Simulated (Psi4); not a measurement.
**BHLYP/cc-pVDZ run of C3H6 (SMILES C=CC)**

Aim: the vertical ionisation energy of C3H6 at BHLYP/cc-pVDZ, from 2 runs. 

The calculation is run with Psi4 1.11.

1 further run of the same task is left out (set aside as unsound or not needed).

**Measured values to compare with.**

From NIST CCCBDB, for the gas: dipole moment 0.36 D.

The results are compared with them further down.

### Step 1. The system as given

C3H6 has 9 atoms, charge 0, and is taken as a singlet. SMILES: `C=CC`. The coordinates come from a PBE0-D4/def2-TZVP relaxation.

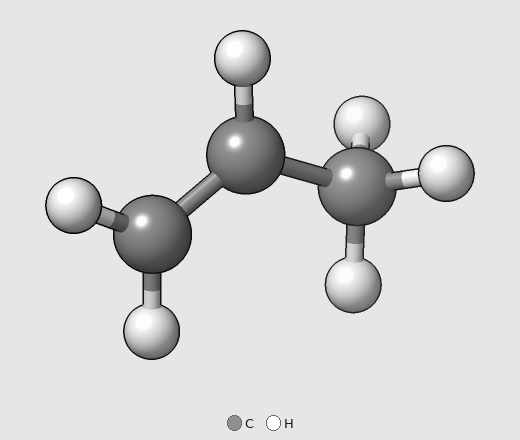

Viewed from a chosen angle; carbon grey, hydrogen white.

### Step 2. Energy and gradient at BHLYP/cc-pVDZ

c3h6.json

```json
{
 "schema_name": "qcschema_input",
 "schema_version": 1,
 "molecule": {
  "schema_name": "qcschema_molecule",
  "schema_version": 2,
  "symbols": ["C", "C", "C", "H", "H", "H", "H", "H", "H"],
  "geometry": [-2.13425669, 1.04709725, -1.0964191, 0.29782084, 0.50323407, -0.84546347, 1.40765699, -1.02725512, 1.24041623, -3.52396128, 0.38304749, 0.25964837, -2.82608542, 2.1728071, -2.66111233, 1.61949529, 1.21225931, -2.25312046, 2.38407848, -2.69342665, 0.49945461, 2.81644782, 0.06311685, 2.29185984, -0.041385, -1.66125824, 2.56492527],
  "molecular_charge": 0,
  "molecular_multiplicity": 1,
  "fix_symmetry": "c1"
 },
 "driver": "gradient",
 "model": {
  "method": "bhhlyp",
  "basis": "cc-pVDZ"
 },
 "keywords": {
  "puream": true,
  "e_convergence": 1e-09,
  "d_convergence": 1e-08,
  "scf_type": "pk",
  "dft_radial_points": 99,
  "dft_spherical_points": 590,
  "scf_properties": ["LOWDIN_CHARGES", "QUADRUPOLE", "MAYER_INDICES"]
 }
}
```

The run is started by

```sh
psi4 --qcschema c3h6.json -n 1 --memory 1600MB
```

stdout:

```text
Psi4 1.11 release

gradient() will perform analytic gradient computation.

   => Loading Basis Set <=

    Name: CC-PVDZ
    Role: ORBITAL
    Keyword: BASIS

         ---------------------------------------------------------
                                   SCF
                              RKS Reference
                        1 Threads,   1525 MiB Core
         ---------------------------------------------------------

  ==> Geometry <==

    Molecular point group: c1
    Full point group: C1

    Geometry (in Bohr), charge = 0, multiplicity = 1:

       Center              X                  Y                   Z               Mass
    ------------   -----------------  -----------------  -----------------  -----------------
         C           -2.022158126879     0.910360478652    -0.913041940201    12.000000000000
         C            0.409919403121     0.366497298652    -0.662086310201    12.000000000000
         C            1.519755553121    -1.163991891348     1.423793389799    12.000000000000
         H           -3.411862716879     0.246310718652     0.443025529799     1.007825032230
         H           -2.713986856879     2.036070328652    -2.477735170201     1.007825032230
         H            1.731593853121     1.075522538652    -2.069743300201     1.007825032230
         H            2.496177043121    -2.830163421348     0.682831769799     1.007825032230
         H            2.928546383121    -0.073619921348     2.475236999799     1.007825032230
         H            0.070713563121    -1.797995011348     2.748302429799     1.007825032230

  Running in c1 symmetry.

  Rotational constants: A =      1.57148  B =      0.31314  C =      0.27429 [cm^-1]
  Rotational constants: A =  47111.90398  B =   9387.58106  C =   8223.14114 [MHz]
  Nuclear repulsion =   70.998120808223661

  Charge       = 0
  Multiplicity = 1
  Electrons    = 24
  Nalpha       = 12
  Nbeta        = 12

  ==> Algorithm <==

  SCF Algorithm Type is PK.
  DIIS enabled.
  MOM disabled.
  Fractional occupation disabled.
  Guess Type is SAD.
  Energy threshold   = 1.00e-09
  Density threshold  = 1.00e-08
  Integral threshold = 1.00e-12

  ==> Primary Basis <==

  Basis Set: CC-PVDZ
    Blend: CC-PVDZ
    Number of shells: 36
    Number of basis functions: 72
    Number of Cartesian functions: 75
    Spherical Harmonics?: true
    Max angular momentum: 2

  ==> DFT Potential <==

   => LibXC <=

    Version 7.1.2

   => Composite Functional: BHANDHLYP <=

    BHandHLYP Hyb-GGA Exchange-Correlation Functional

    Defined through Gaussian implementation.

    Deriv               =              1
    GGA                 =           TRUE
    Meta                =          FALSE

    Exchange Hybrid     =           TRUE
    MP2 Hybrid          =          FALSE

   => Exchange Functionals <=

    0.5000         Becke 88

   => Exact (HF) Exchange <=

    0.5000               HF

   => Correlation Functionals <=

    1.0000   Lee, Yang & Parr

   => LibXC Density Thresholds  <==

    XC_HYB_GGA_XC_BHANDHLYP:  1.00E-15

   => Molecular Quadrature <=

    Radial Scheme          =       TREUTLER
    Pruning Scheme         =           NONE
    Nuclear Scheme         =       TREUTLER

    Blocking Scheme        =         OCTREE
    BS radius alpha        =              1
    Pruning alpha          =              1
    Radial Points          =             99
    Spherical Points       =            590
    Total Points           =         496895
    Total Blocks           =           3556
    Max Points             =            256
    Max Functions          =             72
    Weights Tolerance      =       1.00E-15

  ==> Integral Setup <==

  Using in-core PK algorithm.
   Calculation information:
      Number of atoms:                   9
      Number of AO shells:              36
      Number of primitives:             96
      Number of atomic orbitals:        75
      Number of basis functions:        72

      Integral cutoff                 1.00e-12
      Number of threads:                 1

  Performing in-core PK
  Using 6909012 doubles for integral storage.
  We computed 221777 shell quartets total.
  Whereas there are 222111 unique shell quartets.

  ==> DiskJK: Disk-Based J/K Matrices <==

    J tasked:                  Yes
    K tasked:                  Yes
    wK tasked:                  No
    Memory [MiB]:              205
    Schwarz Cutoff:          1E-12

  Cached 50.0% of DFT collocation blocks in 0.482 [GiB].

  Minimum eigenvalue in the overlap matrix is 3.1659266766E-03.
  Reciprocal condition number of the overlap matrix is 5.8672320685E-04.
    Using symmetric orthogonalization.

  ==> Pre-Iterations <==

  SCF Guess: Superposition of Atomic Densities via on-the-fly atomic UHF (no occupation information).

   -------------------------
    Irrep   Nso     Nmo
   -------------------------
     A         72      72
   -------------------------
    Total      72      72
   -------------------------

  ==> Iterations <==

                        Total Energy        Delta E     RMS |[F,P]|

   @RKS iter SAD:  -117.18910890729769   -1.17189e+02   0.00000e+00
   @RKS iter   1:  -117.64437922096658   -4.55270e-01   7.80277e-03 ADIIS/DIIS
   @RKS iter   2:  -117.72114871096184   -7.67695e-02   6.14093e-03 ADIIS/DIIS
   @RKS iter   3:  -117.82907866755285   -1.07930e-01   4.06285e-04 ADIIS/DIIS
   @RKS iter   4:  -117.82931432945455   -2.35662e-04   3.05693e-04 ADIIS/DIIS
   @RKS iter   5:  -117.82956330917077   -2.48980e-04   4.19850e-05 DIIS
   @RKS iter   6:  -117.82956827361548   -4.96444e-06   5.64489e-06 DIIS
   @RKS iter   7:  -117.82956837375256   -1.00137e-07   2.04019e-06 DIIS
   @RKS iter   8:  -117.82956838505798   -1.13054e-08   4.84761e-07 DIIS
   @RKS iter   9:  -117.82956838576089   -7.02912e-10   8.83943e-08 DIIS
   @RKS iter  10:  -117.82956838578754   -2.66454e-11   2.23812e-08 DIIS
   @RKS iter  11:  -117.82956838578895   -1.40687e-12   3.34183e-09 DIIS
  Energy and wave function converged.

  ==> Post-Iterations <==

   Electrons on quadrature grid:
      Ntotal   =   24.0000005152 ; deviation = 5.152e-07

    Orbital Energies [Eh]
    ---------------------

    Doubly Occupied:

       1A    -10.595157     2A    -10.588338     3A    -10.581462
       4A     -0.900205     5A     -0.785960     6A     -0.635627
       7A     -0.537805     8A     -0.488125     9A     -0.476769
      10A     -0.434031    11A     -0.404856    12A     -0.301988

    Virtual:

      13A      0.073751    14A      0.112037    15A      0.137847
      16A      0.149599    17A      0.181134    18A      0.191004
      19A      0.204608    20A      0.302604    21A      0.404846
      22A      0.460752    23A      0.489163    24A      0.503297
      25A      0.570508    26A      0.591774    27A      0.628121
      28A      0.649141    29A      0.661987    30A      0.716576
      31A      0.724276    32A      0.734956    33A      0.764719
      34A      0.774101    35A      0.828345    36A      0.879281
      37A      0.969402    38A      1.064817    39A      1.099279
      40A      1.134102    41A      1.155727    42A      1.255615
      43A      1.285274    44A      1.437189    45A      1.507927
      46A      1.515664    47A      1.585851    48A      1.646863
      49A      1.668811    50A      1.715708    51A      1.724564
      52A      1.741073    53A      1.775385    54A      1.795902
      55A      1.803323    56A      1.896240    57A      1.902812
      58A      1.994925    59A      2.048948    60A      2.119903
      61A      2.190233    62A      2.219901    63A      2.322697
      64A      2.361687    65A      2.378516    66A      2.434491
      67A      2.541101    68A      2.608592    69A      2.617007
      70A      2.703279    71A      2.871297    72A      3.136569

    Final Occupation by Irrep:
              A
    DOCC [    12 ]
    NA   [    12 ]
    NB   [    12 ]

  @RKS Final Energy:  -117.82956838578895

   => Energetics <=

    Nuclear Repulsion Energy =             70.9981208082236606
    One-Electron Energy =                -297.2976289406890942
    Two-Electron Energy =                 118.0595295192715639
    DFT Exchange-Correlation Energy =      -9.5895897725950832
    Empirical Dispersion Energy =           0.0000000000000000
    VV10 Nonlocal Energy =                  0.0000000000000000
    Total Energy =                       -117.8295683857889458

Computation Completed

Properties will be evaluated at   0.000000,   0.000000,   0.000000 [a0]

Properties computed using the SCF density matrix

 Multipole Moments:

 ------------------------------------------------------------------------------------
     Multipole            Electronic (a.u.)      Nuclear  (a.u.)        Total (a.u.)
 ------------------------------------------------------------------------------------

 L = 1.  Multiply by 2.5417464519 to convert [e a0] to [Debye]
 Dipole X            :         -0.4121743            0.5462822            0.1341079
 Dipole Y            :          0.6110620           -0.6666795           -0.0556175
 Dipole Z            :         -0.8406434            0.8939091            0.0532657
 Magnitude           :                                                    0.1546463

 L = 2.  Multiply by 1.3450342976 to convert [e a0^2] to [Debye ang]
 Quadrupole XX       :        -90.2602828           76.2181194          -14.0421634
 Quadrupole XY       :         32.5010975          -32.6690590           -0.1679615
 Quadrupole XZ       :        -33.4232025           33.2090876           -0.2141149
 Quadrupole YY       :        -45.9864171           30.5187526          -15.4676645
 Quadrupole YZ       :         29.8203461          -30.6047676           -0.7844215
 Quadrupole ZZ       :        -59.3073478           44.5606531          -14.7466947
 Traceless XX        :        -25.0756002           25.7856110            0.7100108
 Traceless YY        :         19.1982655          -19.9137558           -0.7154903
 Traceless ZZ        :          5.8773347           -5.8718553            0.0054795

 ------------------------------------------------------------------------------------
  Lowdin Charges: (a.u.)
   Center  Symbol    Alpha    Beta     Spin     Total
       1     C     3.03396  3.03396  0.00000 -0.06792
       2     C     3.01830  3.01830  0.00000 -0.03659
       3     C     3.03188  3.03188  0.00000 -0.06375
       4     H     0.49026  0.49026  0.00000  0.01949
       5     H     0.48832  0.48832  0.00000  0.02337
       6     H     0.48753  0.48753  0.00000  0.02495
       7     H     0.48248  0.48248  0.00000  0.03505
       8     H     0.48247  0.48247  0.00000  0.03506
       9     H     0.48482  0.48482  0.00000  0.03037

  Total alpha = 12.00000, Total beta = 12.00000, Total charge =  0.00000

  Mayer Bond Indices:

  Irrep: 1 Size: 9 x 9

                 1                   2                   3                   4                   5

    1     0.00000000000000     2.04378737711890    -0.00399911298384     0.94892465190881     0.95219584507822
    2     2.04378737711890     0.00000000000000     1.09644700665043     0.02868588021123     0.02964465376409
    3    -0.00399911298384     1.09644700665043     0.00000000000000    -0.00539966323824     0.00592511408303
    4     0.94892465190881     0.02868588021123    -0.00539966323824     0.00000000000000    -0.01659204867139
    5     0.95219584507822     0.02964465376409     0.00592511408303    -0.01659204867139     0.00000000000000
    6     0.00551564919644     0.95879553701479    -0.00925824360256     0.01777306686533    -0.00271222117673
    7     0.01614543119486     0.00829374148867     0.95959413223022    -0.00012202995883     0.00142630451138
    8     0.01614259192775     0.00829486705585     0.95959745206572    -0.00012210158462     0.00142747088026
    9    -0.00417701666107     0.01441784495543     0.96817861342508     0.00789725073378    -0.00011818045990

                 6                   7                   8                   9

    1     0.00551564919644     0.01614543119486     0.01614259192775    -0.00417701666107
    2     0.95879553701479     0.00829374148867     0.00829486705585     0.01441784495543
    3    -0.00925824360256     0.95959413223022     0.95959745206572     0.96817861342508
    4     0.01777306686533    -0.00012202995883    -0.00012210158462     0.00789725073378
    5    -0.00271222117673     0.00142630451138     0.00142747088026    -0.00011818045990
    6     0.00000000000000    -0.00119975328981    -0.00120231961936     0.01257886100677
    7    -0.00119975328981     0.00000000000000    -0.00686725950748    -0.00665386753207
    8    -0.00120231961936    -0.00686725950748     0.00000000000000    -0.00665380156049
    9     0.01257886100677    -0.00665386753207    -0.00665380156049     0.00000000000000

  Atomic Valences:

 #  #
 Irrep: 1
      1:    3.974535416780082
      2:    4.188366908259389
      3:    3.971085298629839
      4:    0.981045006266079
      5:    0.971196938008969
      6:    0.980290576394857
      7:    0.970616699136951
      8:    0.970616899657637
      9:    0.985469703907535

	total time  =         19 seconds =       0.32 minutes

         ------------------------------------------------------------
                                   SCF GRAD
         ------------------------------------------------------------

  ==> Geometry <==

    Molecular point group: c1
    Full point group: C1

    Geometry (in Bohr), charge = 0, multiplicity = 1:

       Center              X                  Y                   Z               Mass
    ------------   -----------------  -----------------  -----------------  -----------------
         C           -2.022158126879     0.910360478652    -0.913041940201    12.000000000000
         C            0.409919403121     0.366497298652    -0.662086310201    12.000000000000
         C            1.519755553121    -1.163991891348     1.423793389799    12.000000000000
         H           -3.411862716879     0.246310718652     0.443025529799     1.007825032230
         H           -2.713986856879     2.036070328652    -2.477735170201     1.007825032230
         H            1.731593853121     1.075522538652    -2.069743300201     1.007825032230
         H            2.496177043121    -2.830163421348     0.682831769799     1.007825032230
         H            2.928546383121    -0.073619921348     2.475236999799     1.007825032230
         H            0.070713563121    -1.797995011348     2.748302429799     1.007825032230

  Nuclear repulsion =   70.998120808223661

  ==> Basis Set <==

  Basis Set: CC-PVDZ
    Blend: CC-PVDZ
    Number of shells: 36
    Number of basis functions: 72
    Number of Cartesian functions: 75
    Spherical Harmonics?: true
    Max angular momentum: 2

  ==> DirectJKGrad: Integral-Direct SCF Gradients <==

    Gradient:                    1
    J tasked:                  Yes
    K tasked:                  Yes
    wK tasked:                  No
    Integrals threads:           1
    Schwarz Cutoff:          1E-12

  ==> DFT Potential <==

   => LibXC <=

    Version 7.1.2

   => Composite Functional: BHANDHLYP <=

    BHandHLYP Hyb-GGA Exchange-Correlation Functional

    Defined through Gaussian implementation.

    Deriv               =              1
    GGA                 =           TRUE
    Meta                =          FALSE

    Exchange Hybrid     =           TRUE
    MP2 Hybrid          =          FALSE

   => Exchange Functionals <=

    0.5000         Becke 88

   => Exact (HF) Exchange <=

    0.5000               HF

   => Correlation Functionals <=

    1.0000   Lee, Yang & Parr

   => LibXC Density Thresholds  <==

    XC_HYB_GGA_XC_BHANDHLYP:  1.00E-15

   => Molecular Quadrature <=

    Radial Scheme          =       TREUTLER
    Pruning Scheme         =           NONE
    Nuclear Scheme         =       TREUTLER

    Blocking Scheme        =         OCTREE
    BS radius alpha        =              1
    Pruning alpha          =              1
    Radial Points          =             99
    Spherical Points       =            590
    Total Points           =         496895
    Total Blocks           =           3556
    Max Points             =            256
    Max Functions          =             72
    Weights Tolerance      =       1.00E-15

  -Total Gradient:
     Atom            X                  Y                   Z
    ------   -----------------  -----------------  -----------------
       1       -0.000726649583     0.000136890253    -0.000046393954
       2        0.001639340616    -0.001023215678     0.001170676404
       3       -0.000780710298     0.000561854584    -0.000769813942
       4        0.000481287897     0.000256112969    -0.000486857239
       5        0.000180393073    -0.000495250261     0.000704336526
       6       -0.000395283795    -0.000205068237     0.000437619411
       7       -0.000363868669     0.000818571154     0.000253094957
       8       -0.000530990635    -0.000429855755    -0.000559752817
       9        0.000496699344     0.000379796852    -0.000702708287

	total time  =          7 seconds =       0.12 minutes

    Psi4 run time: 0:00:26.19
```

Wall time 28 s (1 thread of Intel Xeon Platinum 8259CL at 2.50GHz (Skylake/Cascade Lake), shared host); peak memory 0.81 GiB.

(Continued in part 2 of 2.)
